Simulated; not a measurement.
GdSi$_{2}$

Input

```
crystal:
  lattice:
    - [4.0593057695, 0.0, 0.0]
    - [-2.0296528848, 3.5154619181, 0.0]
    - [0.0, 0.0, 4.07149625]
  atoms:
    - { symbol: Gd, position: [0.0, 0.0, 0.0], spin: 7.0 }
    - { symbol: Si, position: [0.6666666667, 0.3333333333, 0.5] }
    - { symbol: Si, position: [0.3333333333, 0.6666666667, 0.5] }
magnetization:
  spin_polarized: true
kpoints:
  mp_grid: { grid: [7, 7, 6] }
scf:
  occupations: { method: fermi_dirac, width: 0.05 }
hamiltonian:
  xc: pbe
  pseudopotentials: { kind: paw }
output:
  forces: true
  stress: true
  eigenvalues: true
  write_density: true
  write_potential: true
  elf: true
  volumetric_format: npy
```

Command:

```sh
dft run input.yaml --threads 2 --pin off --max-ram 4096MiB --backend cpu --events-out ev --progress --plain --runs-dir out
```

Below, planes, directions and counts refer to the conventional cell (a = 4.06 Å, b = 4.06 Å, c = 4.07 Å, α = 90.00°, β = 90.00°, γ = 120.00°).

Space group P6/mmm; a structure from a database of computed crystals, not necessarily the ambient phase; spin-polarised.

Computed with DFT, PBE, PAW with the program's default frozen-core files, scalar-relativistic.

In a PAW calculation such maps are meaningful between the atoms, not at the nuclei.

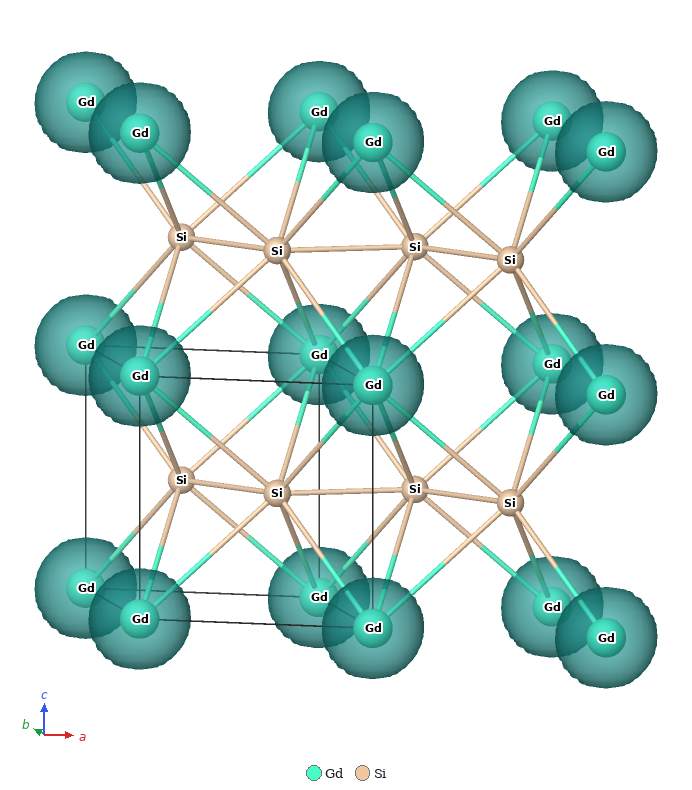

Figure 1. Isosurface of the spin density (up minus down) at +0.3 e/Å³ (teal), seen slightly off an axis. Sticks mark near contacts.

Which atoms carry the moments, and with what signs?

Answer. The spin density sits on Gd: +6.8 μB in one cell of 3 atoms: parallel moments, as they must be, since the calculation's own cell holds one magnetic site. The cell of the calculation (3 atoms) carries 6.7 μB of net spin moment.

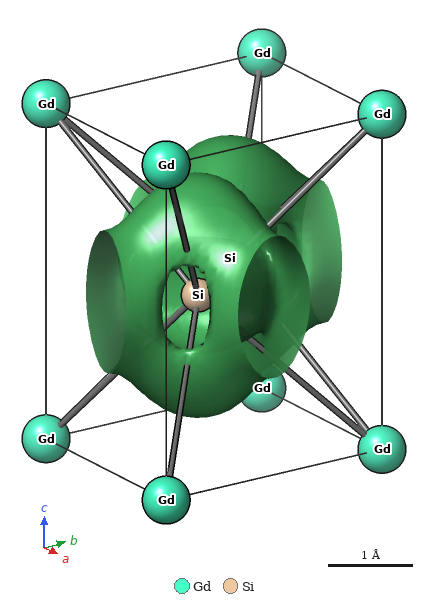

Figure 2. Isosurface of the ELF at 0.65 (green), seen slightly off an axis. Core shells and regions of very low density are left out. Sticks mark near contacts.

Where are the electrons localised?

Answer. At this value the surface marks out sheets that run through the cell in two directions, counted in one cell of 3 atoms. Regions shared between cells count once.


Si–Si (2.34 Å): the ELF peaks at about 0.80 between the atoms. Gd–Si (3.10 Å): the ELF peaks at about 0.70 in the valence shell of Si, 1.0 Å from its nucleus, and drops to about 0.10 between the two atoms.

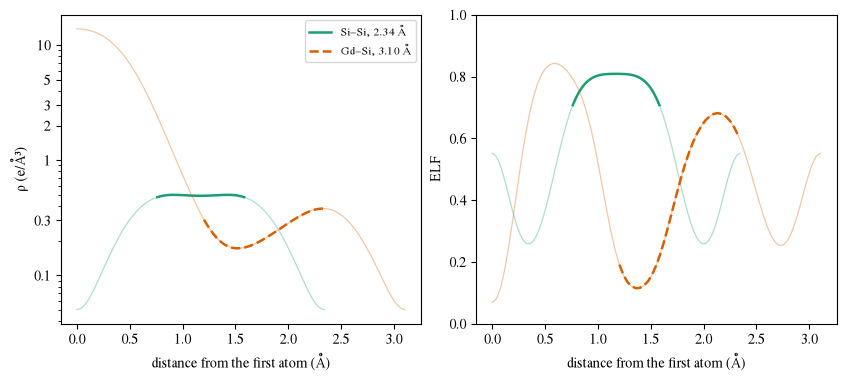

Figure 3. Valence electron density and ELF along straight lines between neighbouring atoms. Thin, pale parts lie inside the atomic spheres.

Compare the contacts.

Answer. Si–Si (2.34 Å): ρ at the midpoint is about 0.49 e/Å³; the ELF peaks at about 0.80 between the atoms.
Gd–Si (3.10 Å): ρ at the midpoint is about 0.17 e/Å³; the ELF peaks at about 0.70 in the valence shell of Si, 1.0 Å from its nucleus, and drops to about 0.10 between the two atoms.

Does the calculation make it a metal, or give it a gap?

Answer. It is gapless in this calculation (a metal or semimetal).

Time and hardware: the run behind this (3 atoms in its input) took 4.8 s of wall time on 2 threads of Arm Neoverse V2, with a peak memory of 0.41 GiB. The host was shared, so the time is rough. The program was a development build.
